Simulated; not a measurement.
# The hydrogen interstitial H_i (bond centre, by O) in ZnO (P6_3mc) at charge 0, part 2 of 2

Aim: the structure, spin and electronic states of H_i (bond centre, by O) in ZnO (P6_3mc) with charge 0. The model is a cell of 72 host atoms with 1 H put in.

Plane-wave PAW DFT, r2SCAN; relaxation and single points of a defect supercell.

So far: The starting structure; Relaxing the atoms, r2SCAN.

## 2. Relaxing the atoms, r2SCAN (continued)

Level of this step: plane-wave PAW DFT, r2SCAN; relaxation of all atoms of a defect supercell; PAW set soft_1.

Relaxation path:

| step | energy less that of the first step (eV) | largest force component (eV/Å) |
| --- | --- | --- |
| 1 | 0.0000 | 27.4626 |
| 2 | -4.3599 | 12.1668 |
| 3 | -6.2240 | 6.1403 |
| 4 | -7.0695 | 2.7053 |
| 5 | -7.4770 | 1.0652 |
| 6 | -7.6175 | 1.2755 |
| 7 | -7.6225 | 1.5124 |
| 8 | -7.6853 | 0.1491 |
| 9 | -7.6850 | 0.2290 |
| 10 | -7.6941 | 0.0565 |
| 11 | -7.6950 | 0.0325 |
| 12 | -7.6954 | 0.0294 |
| 13 | -7.6951 | 0.0319 |
| 14 | -7.6955 | 0.0069 |

Relaxation steps 9, 13 were tried and not accepted.

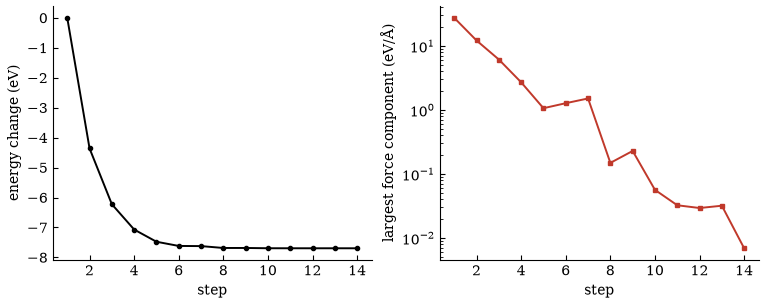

Energy and largest force along the relaxation.

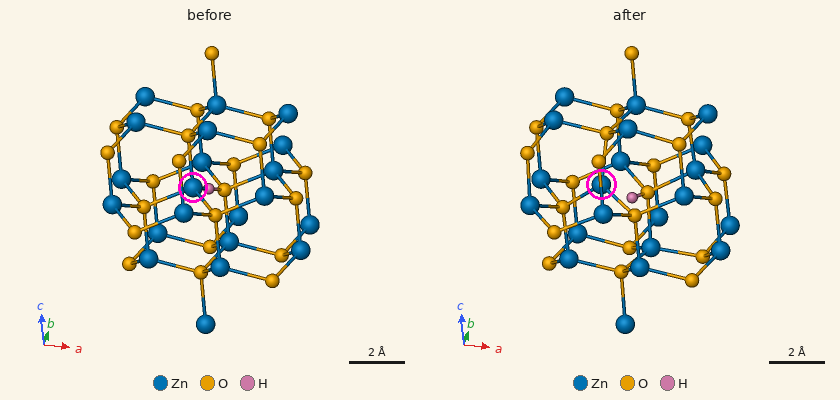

Before and after: the atoms that start within 5 Å of the centre. Zn30, which moves most, is ringed if it is among them.

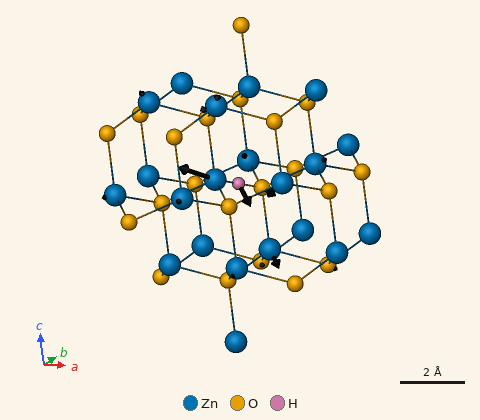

Displacements in the relaxation from the typed sites near the centre, exaggerated, the mean shift taken out; the longest in the cell stands for 0.73 Å.

The atoms that moved most (Å, from the sites as typed, ahead of the random displacement, the mean shift of all atoms taken out):

| atom | dx | dy | dz | length |
| --- | --- | --- | --- | --- |
| Zn30 | -0.004 | -0.655 | 0.313 | 0.726 |
| H73 | 0.010 | 0.163 | -0.375 | 0.409 |
| Zn33 | 0.001 | 0.091 | -0.237 | 0.254 |
| O35 | 0.006 | 0.193 | -0.139 | 0.237 |
| O32 | -0.002 | -0.043 | 0.119 | 0.127 |
| Zn5 | -0.063 | -0.022 | 0.088 | 0.111 |
| Zn29 | 0.061 | -0.023 | 0.087 | 0.109 |
| Zn62 | 0.082 | 0.037 | 0.031 | 0.096 |

The largest force component ends at 0.0069 eV/Å, within the tolerance of 0.02 eV/Å. The energy fell by 7.70 eV, counted from the randomly displaced start.

Neighbours of H73 at the end:

| atom | distance (Å) |
| --- | --- |
| O35 | 0.967 |
| Zn30 | 2.018 |
| Zn33 | 2.320 |
| Zn62 | 2.531 |
| Zn38 | 2.538 |
| O27 | 2.615 |
| O3 | 2.633 |
| O28 | 2.733 |

## 3. Single point on the relaxed structure

Defect states can disperse in a cell of this size, so the energy is taken again at a 2×2×2 shifted mesh, on the relaxed structure. This run also reports how far each state near the gap is spread, and the spin density at the nuclei.

The sampling is now a 2×2×2 shifted mesh.

q0_M1.point/input.yaml

```yaml
crystal:
  checkpoint: "../q0_M1.relax.run"
  host: checkpoint
basis:
  ecutwfc: 500
  xc_grid: 2
hamiltonian:
  xc: r2scan
  pseudopotentials: { kind: paw, paw: { folder: soft_1 } }
kpoints:
  mp_grid: { grid: [2, 2, 2], shift: [0.5, 0.5, 0.5] }
magnetization:
  spin_polarized: true
  initial_magnetization: 1
  spin_locking: { lock_magnetization: hard }
scf:
  occupations: { method: fermi_dirac, width: 0.01 }
  max_iter: 60
output:
  forces: true
  eigenvalues: true
  charged_corrections:
    epsilon: [5.3, 5.3, 5.34]
    static_epsilon: [10.07, 10.07, 10.93]
    defect_position: [0.5, 0.333333, 0.470078]
  eigenstates: { localisation: true }
  populations: true
  efg: {}
checkpoint:
  read: "../q0_M1.relax.run"
  write: "../q0_M1.point.run"
  compress: false
  write_wavefunctions: false
  write_every: 100000
```

Launch:

```
dft run input.yaml --threads 8 --pin off --max-ram 15073MiB --backend cpu --events-out ev --progress --plain --runs-dir out
```

Numbers of over 12 decimals in the logs are rounded to 6 here.

Output:

```text
[...]
crystal.checkpoint: the structure is that of <dir>, a `relax` run, at its step 14: its result, under r2scan at a charge of 0 e; 73 atoms read, 0 with a starting moment; crystal.structure_sha256 for this input is
[...]
Crystal: 73 atoms, lattice volume = 850.248 Å³
Basis set: ecut = 500 eV, 21561 PW (Γ), exchange–correlation on 144×144×160 points (8 copies of the dense FFT grid, shifted against one another)
Bands: 398, of which v1, the nominal top of the filled ones, is band 325 counted from 1 (324 counted from 0)
Symmetry: 1 space group operations
[...]
k-points: 4 of 8 (time reversal used)
[...]
Stability of the state it starts from, as read at its close in the collinear treatment: not read, because the mixer in use, unlike msr1, does not test its closes by its own steps (another_mixer); its run was given moments
Starting moments: Σ|m| = 1 μB on 73 of 73 sites; this step starts from the density that it was given
[...]
SCF iter   9: F=-140231.960557 eV  HF=-140231.960557 eV  |F-HF|=1.24e-8  |Δ(HF+E_count)|=   2.03e-8  Δρ=1.73e-6 (↑1.73e-6 ↓1.66e-6)  dr2=6.26e-8  dr2_τ=7.88e-10  dr2_m=3.76e-10  M=1.000 μB ∫|m|=1.023 μB  ethr=1.54e-11  ⟨swp⟩=4.4  Hψ=9316  notcnv=0
SCF 1 converged in 9 iterations: F = -140231.960557 eV  dr2 = 6.26e-8
[...]
this state was not tested for a lower state beside it, because the mixer in use, unlike msr1, does not test its closes by its own steps (another_mixer; see scf.mixing.algorithm and scf.lower_state_search)
SCF converged after 9 iterations
Magnetization: 1.0000 μB (325.0000 up, 324.0000 down)
Absolute magnetization: 1.0378 μB (∫|ρ↑−ρ↓|, with the PAW one-centre terms)
[...]
Per-site moments (μB) at R_I (Å): [(0.00204743, 0.809767), (0.00181074, 0.810662), (0.013368, 0.783086), [... 70 left out ...]
Free energy (F): -140231.960557 eV
[...]
Internal energy: -140231.960557 eV  (E = F + TS)
E sigma→0 (E₀):  -140231.960557 eV
Fermi energy:    9.196182 (↑ 9.844365, ↓ 7.910208) eV
[...]
--- Forces (eV/Å), atoms counted from 1 ---
  atom   1  Zn    -0.01355170    -0.00026422    -0.00678812
  atom   2  Zn     0.00586042    -0.00554566     0.00576576
  atom   3  O      0.02445620     0.01150343     0.00745164
  [... 23 atoms left out ...]
  atom  27  O     -0.03597420    -0.00253656     0.00405694
  atom  28  O      0.00254055    -0.00420190     0.00786298
  [... 1 atom left out ...]
  atom  30  Zn     0.01533486     0.00010639     0.00965659
  [... 1 atom left out ...]
  atom  32  O      0.00966922    -0.01691668    -0.01948751
  atom  33  Zn    -0.00203337     0.01232771    -0.00429026
  [... 1 atom left out ...]
  atom  35  O     -0.02242158    -0.05800828    -0.00210198
  [... 2 atoms left out ...]
  atom  38  Zn     0.00417541     0.00371342     0.00558581
  [... 23 atoms left out ...]
  atom  62  Zn     0.01022682    -0.00444429     0.00695048
  [... 10 atoms left out ...]
  atom  73  H      0.00600952     0.05242564    -0.01465485
  max |Σ_I F_I| component: 3.82e-3 eV/Å
--- PAW observables at the nuclei: V_zz in 10²¹ V/m², potentials from the cell's mean, atoms counted from 1 ---
  [... 4 lines on atoms farther from the defect left out ...]
  atom   3  O  V_zz =    +2.735323   η = 0.1199   by run symmetry: allowed
            electrostatic potential = -623.712886 V   contact ρ = 2156.039917 e/Å³   contact ρ_s (e/Å³): all electrons +0.637761, valence +0.629417
  [... 46 lines on atoms farther from the defect left out ...]
  atom  27  O  V_zz =    +2.671726   η = 0.1547   by run symmetry: allowed
[...]
atom  28  O  V_zz =    +0.971513   η = 0.5517   by run symmetry: allowed
[...]
atom  30  Zn V_zz =   +19.188671   η = 0.0592   by run symmetry: allowed
[...]
atom  32  O  V_zz =    +2.536592   η = 0.2802   by run symmetry: allowed
[...]
atom  33  Zn V_zz =    +7.343047   η = 0.3047   by run symmetry: allowed
[...]
atom  35  O  V_zz =   +11.401283   η = 0.0294   by run symmetry: allowed
[...]
atom  38  Zn V_zz =    +4.843976   η = 0.1324   by run symmetry: allowed
[...]
atom  62  Zn V_zz =    +4.826959   η = 0.1138   by run symmetry: allowed
[...]
atom  73  H  V_zz =    +4.483462   η = 0.0255   by run symmetry: allowed
[...]
--- Band table (eV; the first three rows and the last of 8) ---
[...]
[... further k-points left out ...]
--- Löwdin populations: 73 sites ---
  site symbol       q [e]    m [muB]
     0     Zn     10.5290     0.0166
     1     Zn     10.5289     0.0133
     2      O      7.3033     0.0147
  [... 23 atoms left out ...]
    26      O      7.3031     0.0144
    27      O      7.3181     0.0106
  [... 1 atom left out ...]
    29     Zn     10.5913     0.0353
  [... 1 atom left out ...]
    31      O      7.3085     0.0144
    32     Zn     10.5291     0.0141
  [... 1 atom left out ...]
    34      O      7.0192     0.0092
  [... 2 atoms left out ...]
    37     Zn     10.5296     0.0179
  [... 23 atoms left out ...]
    61     Zn     10.5285     0.0168
  [... 10 atoms left out ...]
    72      H      0.6854     0.0089
  spilling = 0.009208 (of n_electrons = 649.000000)
```

Elapsed: 4.3 min, on 8 threads of Arm Neoverse V1, shared host; peak memory 10 GiB.

Reading the cycles: dr2 is the Hartree energy of the density residual (eV), the measure of convergence; HF is the Harris–Foulkes estimate of the energy, which meets the free energy F at convergence.

Under r2SCAN at a 2×2×2 shifted mesh the largest force component on this structure is 0.06 eV/Å.

States next to the filling edge at the first k-point, on the run's own zero (eigenstates.tsv). The participation number counts the atoms that a state is spread over, of 73; bands count from 0.

| spin | band | energy (eV) | occupation | participation | largest share on | share |
| --- | --- | --- | --- | --- | --- | --- |
| down | 318 | 6.480 | 1.00 | 51.8 | O12 | 0.04 |
| down | 319 | 6.544 | 1.00 | 48.5 | O12 | 0.03 |
| down | 320 | 6.553 | 1.00 | 51.9 | O39 | 0.04 |
| down | 321 | 6.561 | 1.00 | 54.9 | O31 | 0.04 |
| down | 322 | 6.689 | 1.00 | 57.8 | O51 | 0.03 |
| down | 323 | 6.770 | 1.00 | 54.3 | O23 | 0.03 |
| down | 324 | 9.511 | 0.00 | 70.1 | Zn30 | 0.03 |
| down | 325 | 10.312 | 0.00 | 52.4 | Zn30 | 0.05 |
| down | 326 | 10.451 | 0.00 | 59.7 | Zn45 | 0.03 |
| down | 327 | 10.669 | 0.00 | 69.0 | H73 | 0.02 |
| down | 328 | 11.272 | 0.00 | 55.7 | Zn30 | 0.03 |
| up | 319 | 6.527 | 1.00 | 48.3 | O12 | 0.03 |
| up | 320 | 6.535 | 1.00 | 52.0 | O44 | 0.04 |
| up | 321 | 6.543 | 1.00 | 54.8 | O31 | 0.04 |
| up | 322 | 6.672 | 1.00 | 57.8 | O51 | 0.03 |
| up | 323 | 6.753 | 1.00 | 54.2 | O23 | 0.03 |
| up | 324 | 9.467 | 1.00 | 69.7 | Zn30 | 0.03 |
| up | 325 | 10.264 | 0.00 | 51.8 | Zn30 | 0.05 |
| up | 326 | 10.412 | 0.00 | 59.7 | Zn45 | 0.03 |
| up | 327 | 10.628 | 0.00 | 68.7 | H73 | 0.02 |
| up | 328 | 11.229 | 0.00 | 55.6 | Zn30 | 0.03 |
| up | 329 | 11.340 | 0.00 | 58.7 | O55 | 0.03 |

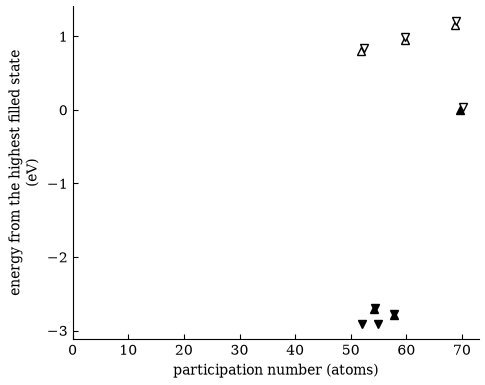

States next to the filling edge at the first k-point: energy against spread. Filled marks are occupied, open marks empty; triangles up and down are the spins.

Valence electrons by atom (Löwdin), nearest atoms first, with the excess over far atoms of the same element, which can also hold differences between inequivalent host sites (the log counts sites from 0):

| atom | distance from the centre (Å) | electrons | excess |
| --- | --- | --- | --- |
| H73 | 0.41 | 0.685 | - |
| O35 | 1.22 | 7.019 | -0.300 |
| Zn30 | 1.71 | 10.591 | 0.061 |
| O27 | 2.51 | 7.303 | -0.016 |
| O3 | 2.52 | 7.303 | -0.016 |
| Zn38 | 2.57 | 10.530 | -0.001 |
| Zn62 | 2.58 | 10.529 | -0.002 |
| O32 | 2.60 | 7.309 | -0.011 |

The atoms' spheres hold 0.44 of the 1 μB, none over 0.02 μB.

Contact couplings A = (2/3) μ0 ge μB gN μN ρs / (2S h), for each element's most abundant magnetic isotope:

| atom | isotope | distance from the centre (Å) | contact spin density (e/Å³) | A (MHz) |
| --- | --- | --- | --- | --- |
| Zn30 | 67Zn | 1.71 | 1.47 | 61.2 |
| O3 | 17O | 2.52 | 0.638 | -57.3 |
| O27 | 17O | 2.51 | 0.632 | -56.7 |
| O32 | 17O | 2.60 | 0.612 | -54.9 |
| O19 | 17O | 4.68 | 0.508 | -45.6 |
| O48 | 17O | 4.66 | 0.507 | -45.5 |
| O24 | 17O | 4.66 | 0.495 | -44.5 |
| O40 | 17O | 3.36 | 0.475 | -42.7 |
| O11 | 17O | 3.37 | 0.458 | -41.1 |
| O64 | 17O | 3.37 | 0.452 | -40.6 |

From the caveats of place-levels on the r2SCAN run of this state at a 2×2×2 shifted mesh, each cut to its opening words:

- charge 0 (1 μB): a band-filling correction moves a carrier to the host's band edge, which changes its energy by -0.792 eV
- charge 0 (1 μB): its moments are held at its close (magnetization.spin_locking), by a field of 0.270 eV a Bohr magneton, and its energy and levels are of the state that this [...]
- charge 0 (1 μB): flagged: stability check not made

## 4. Outcome

| Item | Value |
| --- | --- |
| charge | 0 |
| total moment | 1.00 μB, locked in the input |
| energy gained in the first finished relaxation of this state as set up | 7.70 eV, from the start as set up |
| largest displacement from the places given at the start | 0.73 Å |
| neighbours of H73 | O 0.97, Zn 2.02, Zn 2.32, Zn 2.53, Zn 2.54, O 2.62, O 2.63 Å |
| states at the filling edge | highest filled above lowest empty |

**Reading.** At charge 0 the cell relaxes by 7.70 eV from its start (a figure that depends in part on that start) in its first finished relaxation; after the last one (r2SCAN) atoms stand up to 0.73 Å from the places given at the start. place-levels (r2SCAN) holds charge 0 at 1 μB, and puts (+1/0) at 1.26 eV (with band filling) and (0/−1) at 1.26 eV (with band filling) above the valence top, with a gap of 1.23 eV. The energy fell by 7.696 eV from the randomly displaced start; against the sites as typed, Zn30 ends farthest off, by 0.73 Å, once the mean shift is taken out. Under r2SCAN at a 2×2×2 shifted mesh, the highest filled level lies above the lowest empty one, over k-points or spin channels, under a smearing of 0.01 eV. Under r2SCAN at a 2×2×2 shifted mesh, the place-levels run that reads this state adds a band-filling term of -0.79 eV, which it does where it finds carriers beyond a band edge of the host. Under r2SCAN the spin or a carrier reads as spread out; as far as it is, those hyperfine couplings shrink as the cell grows and aren't those of a centre alone. Limits: r2SCAN makes the gap too small and tends to spread out bound carriers.

[Logs are printed without paths, hosts, clocks, repeated set-up lines and the standing remarks that a program may print on its own settings, such as how far it seeks lower states.]

[Hosts, paths, dates, database ids (printed as entryN), source tags and the programs' standing remarks are cut or masked in the printed files.]

[A defect's name tells the site on which it was built; relaxed atoms can leave that site.]

[For some hosts the program warned that the k-mesh of the response run may be too coarse for force constants and the static dielectric constant; such warnings are not shown here.]
